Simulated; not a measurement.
## KF: single-point calculation

The run: single-point calculation of KF (2 atoms in the cell). Method and program: DFT PBE, scalar-relativistic, plane waves, PAW, no spin polarisation.

The structure derives from an entry of the Crystallography Open Database. It belongs to a series of runs on one base structure; here: ratio of the length along z to the lengths across it x 0.78, volume and fractional coordinates fixed. Figures and captions count atoms from 1; the log counts them from 0 in places.

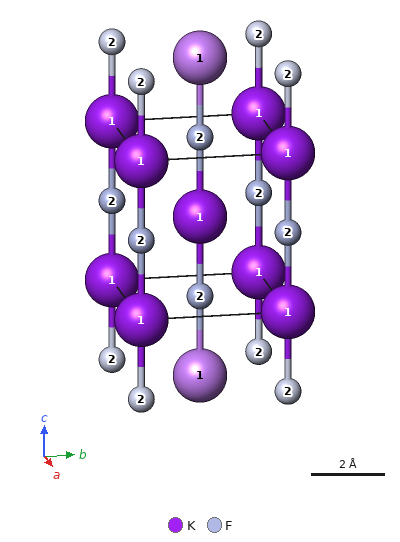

Fig. 1: The input geometry (ball-and-stick view of the cell 2 times as large as that of the calculation, set on its symmetry axes, seen at an oblique angle; neighbours outside the cell are drawn fainter; atoms are numbered from 1 in the order of the input). An atom can appear more than once, as a periodic image. Near neighbours in the periodic cell (some may lie outside the picture): K has 2 F at 2.27 Å; F has 2 K at 2.27 Å.

## Input
```yaml
crystal:
  lattice:
    - [0.0, 2.9043480117, 2.2653914491]
    - [2.9043480117, 0.0, 2.2653914491]
    - [2.9043480117, 2.9043480117, 0.0]
  atoms:
    - { symbol: K, position: [0.0, 0.0, 0.0] }
    - { symbol: F, position: [0.5, 0.5, 0.5] }
basis:
  ecutwfc: 420
kpoints:
  mp_grid: { grid: [8, 8, 8] }
hamiltonian:
  xc: pbe
scf:
  occupations: { method: gaussian, width: 0.05 }
output:
  forces: true
  stress: true
  eigenvalues: true
  write_density: true
  write_potential: true
  elf: true
  volumetric_format: npy
```

Launch command:
```bash
dft run input.yaml --threads 1 --pin off --max-ram 2560MiB --backend cpu --events-out ev --progress --plain --runs-dir out
```

## Log
```
Engine: dft, aarch64-unknown-linux-gnu
Pseudopotentials: kind: paw
Pseudopotential: K, paw, valence charge 9, recommended cutoff 420 eV (normal), K.paw
Pseudopotential: F, paw, valence charge 7, recommended cutoff 420 eV (normal), F.paw
Functional definition: PBE
  parameter kappa = 0.804
  parameter beta = 0.06672455060314922
  exchange = pbe_x(kappa = kappa, mu = beta*pi^2/3)
  correlation = pbe_c(beta = beta)
Crystal: 2 atoms, lattice volume = 38.218 Å³
Basis set: ecut = 420 eV, 739 PW (Γ), exchange–correlation on 50×50×60 points (8 copies of the dense FFT grid, shifted against one another)
Bands: 12, of which v1, the nominal top of the filled ones, is band 8 counted from 1 (7 counted from 0)
Symmetry: 16 space group operations
Space group: I4/mmm (ITA 139), of the structure as read, at distance tolerance 3.4e-5 Å
k-points: 59 of 512
Non-local potential: K, projectors of the file, l = 0: 3, l = 1: 2, l = 2: 2
Non-local potential: F, projectors of the file, l = 0: 2, l = 1: 2, l = 2: 1
PAW form: soft (Blöchl's): semilocal exchange-correlation on the pseudo side does not see the compensation charge
PAW one-centre angular grid: K, 110 points (default); XC on 64 Gauss nodes
PAW one-centre angular grid: F, 110 points (default); XC on 64 Gauss nodes
Initial density: superposition of atomic densities (neutral atoms: chi_scale 0, normalization atom), corrected by the library's trained network
Initial wavefunctions: pseudopotential atomic-orbital guess
Functional: x = pbe(κ = 0.804, μ = 0.2195149727645171), c = pbe(β = 0.06672455060314922)
SCF iter   1: F=—  HF=-2348.373918 eV  |F-HF|=—  |Δ(HF+E_count)|=         —  Δρ=1.12e-3  dr2=1.69e-4  ethr=1.77e-3  ⟨swp⟩=6.0  Hψ=4624  notcnv=0
preconditioner: auto → none  [insulator: Δε(μ)=5.293 eV  Ē_g=17.583 eV  σ=0.050 eV  W_gap=1.00  n_scr=12 (ndim 8)  ℏωp=22.5 eV  f_vac=0.163  D(μ)=0.00/eV (n_scr^D=0)  ε∞_Penn≈2.6]
SCF iter   2: F=—  HF=-2348.373907 eV  |F-HF|=—  |Δ(HF+E_count)|=   1.14e-5  Δρ=7.30e-4  dr2=2.22e-4  ethr=1.06e-6  ⟨swp⟩=2.2  Hψ=1732  notcnv=0
SCF iter   3: F=—  HF=-2348.373905 eV  |F-HF|=—  |Δ(HF+E_count)|=   2.20e-6  Δρ=3.43e-4  dr2=2.14e-5  ethr=1.06e-6  ⟨swp⟩=2.0  Hψ=1121  notcnv=0
SCF iter   4: F=—  HF=-2348.373930 eV  |F-HF|=—  |Δ(HF+E_count)|=   2.51e-5  Δρ=2.57e-4  dr2=1.47e-5  ethr=1.34e-7  ⟨swp⟩=2.2  Hψ=1070  notcnv=0
SCF iter   5: F=—  HF=-2348.373929 eV  |F-HF|=—  |Δ(HF+E_count)|=   6.01e-7  Δρ=1.01e-4  dr2=2.86e-6  ethr=9.19e-8  ⟨swp⟩=2.0  Hψ=979  notcnv=0
SCF iter   6: F=-2348.373929 eV  HF=-2348.373929 eV  |F-HF|=1.53e-8  |Δ(HF+E_count)|=   6.16e-7  Δρ=1.10e-5  dr2=3.31e-8  ethr=6.25e-10  ⟨swp⟩=5.9  Hψ=3861  notcnv=0
SCF 1 converged in 6 iterations: F = -2348.373929 eV  dr2 = 3.31e-8
  greatest PAW one-centre occupation: 0.988 electrons in one spin orbital (limit 2), on the K atom at site 0 (counted from 0), in its partial waves of l = 0
SCF converged after 6 iterations
Free energy (F): -2348.373929 eV
Harris-Foulkes:  -2348.373929 eV  (|F-HF|=1.53e-8)
Internal energy: -2348.373929 eV  (E = F + TS)
E sigma→0 (E₀):  -2348.373929 eV
Fermi energy:    4.667754 eV
--- Per-component energies (eV) ---
  E_band       = -124.136116
  E_kinetic    = 464.729860
  E_local      = -1155.013104  (includes V_loc(G=0)·N_el)
  E_nonlocal   = 86.275788
  E_hartree    = 422.418129
  E_xc         = -216.999750
  E_vxc        = -269.828950  (∫ρ·V_xc dr)
  E_paw        = -982.540957  (= ΣΔE_a)
  E_vpaw       = -95.131814  (= ΣTr[D̂ρ^β])
  E_aug_tail   = 0.002059  (compensation charges beyond the density's cutoff)
  E_ewald      = -967.245954
  E_smearing   = -0.000000  (= −TS)
  E_closure    = -0.000000  (closes the sum)
  Σ components = -2348.373929   (vs F -2348.373929, Δ=0.00e0)
--- Forces (eV/Å), atoms counted from 1 ---
  atom   1  K     -0.00000000     0.00000000    -0.00000000
  atom   2  F      0.00000000     0.00000000     0.00000000
  max |Σ_I F_I| component: 2.50e-29 eV/Å
--- Stress (GPa, compression-positive) ---
       -0.894936       0.000000       0.000000
        0.000000      -0.894936       0.000000
        0.000000       0.000000      25.927550
  P = ⅓ Tr σ = 8.0459 GPa (80.459 kbar)
--- Band table (eV; the first three rows and the last of 59) ---
  k-point 0: bands = ["-24.4785", "-17.2813", "-7.9271", "-7.7283", "-7.7283", "1.2701", "1.2701", "2.0219", "7.3127", "12.0691", "12.0691", "12.6513"]
  k-point 1: bands = ["-24.4597", "-17.3183", "-7.8572", "-7.7623", "-7.7497", "1.1819", "1.2240", "1.8202", "7.7175", "12.0700", "12.2875", "12.8350"]
  k-point 2: bands = ["-24.4138", "-17.4074", "-7.8681", "-7.8010", "-7.6570", "0.9646", "1.1160", "1.3782", "8.7520", "11.8439", "12.6539", "13.4510"]
  k-point 58: bands = ["-24.3089", "-17.3386", "-8.4112", "-8.1043", "-8.1043", "1.2066", "1.2066", "1.9952", "9.1178", "12.5064", "14.7313", "15.2101"]
```

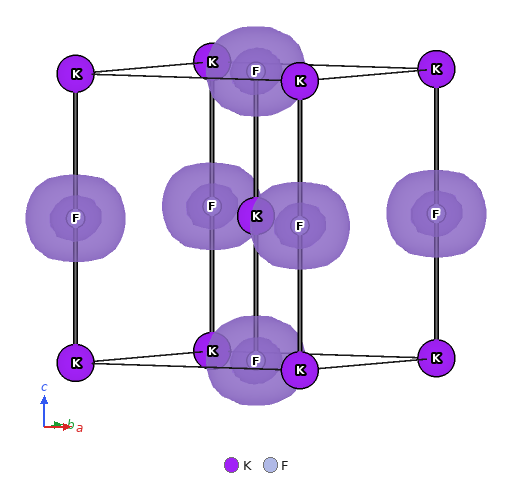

Fig. 2: Isosurface of the electron localisation function at 0.75 (purple), seen at an oblique angle. Only the valence region is drawn (cores and ρ < 0.01 e/Å³ removed). Sticks mark near contacts. The outline is the cell set on symmetry axes. Along the contacts the grid gives the following. K–F (2.27 Å): the ELF is about 0.10 at the midpoint, as expected for ionic bonding with no shared pair. Core electrons are frozen (PAW), so the fields are smoothed inside the atomic spheres.

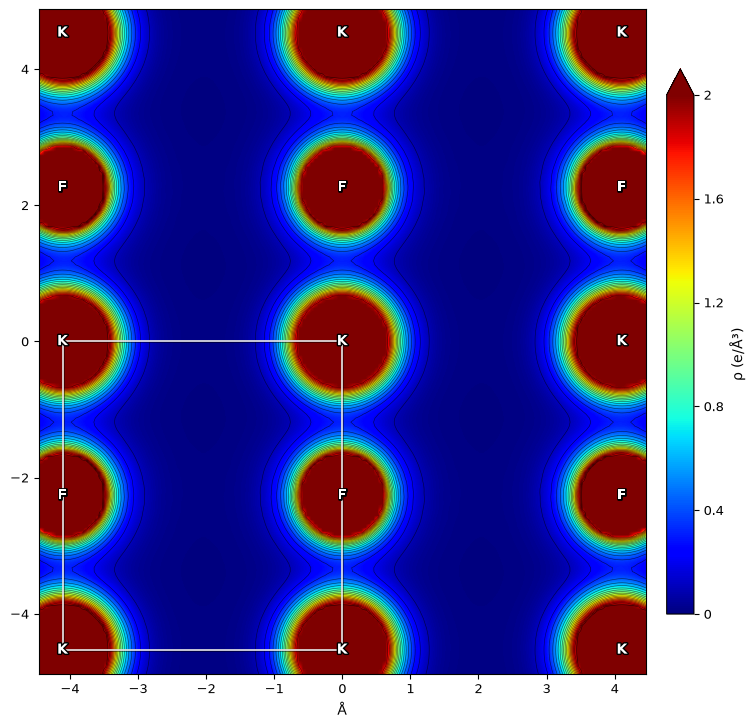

Fig. 3: Valence electron density on the (100) plane of the conventional cell. The section cuts through K and F sites. K–F (2.27 Å): ρ is about 0.32 e/Å³ halfway. Away from the nuclei the density in this plane falls to 0.006 e/Å³ at its lowest.

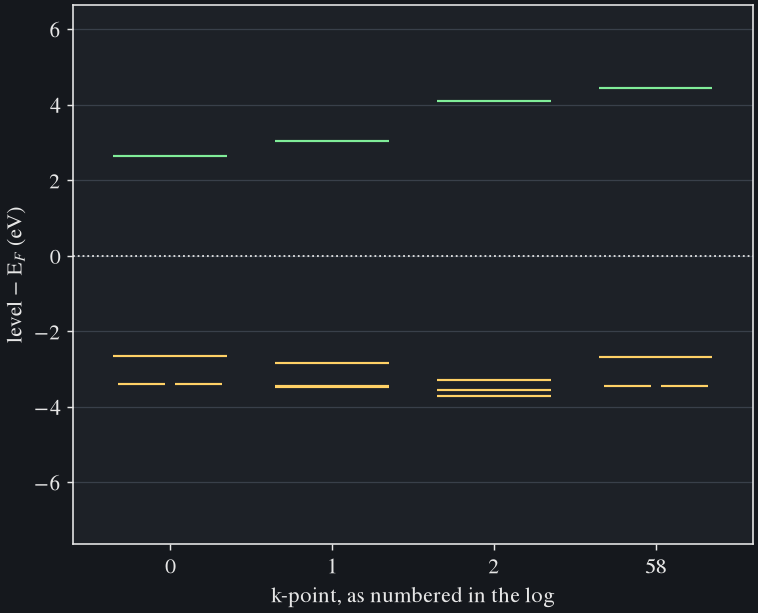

Fig. 4: Kohn–Sham levels near the Fermi level (dotted) at the few k-points that the log prints; levels within 0.02 eV of each other stand side by side. Among these points the highest filled and lowest empty levels are 5.29 eV apart, which is the gap on the mesh.

## Results in brief

- outcome: converged
- space group (tolerance 0.01 Å): I4/mmm (139)
- electrons treated: 16
- free energy: −2348.3739 eV
- Fermi energy: 4.668 eV
- gap on the k-point mesh: 5.29 eV
- pressure: 8.05 GPa
- largest force (length of the vector): under 0.001 eV/Å
- hardware: 1 thread of Arm Neoverse V2, 24 GiB of memory available, shared host
- wall time: 1.7 s
- peak memory: 0.29 GiB
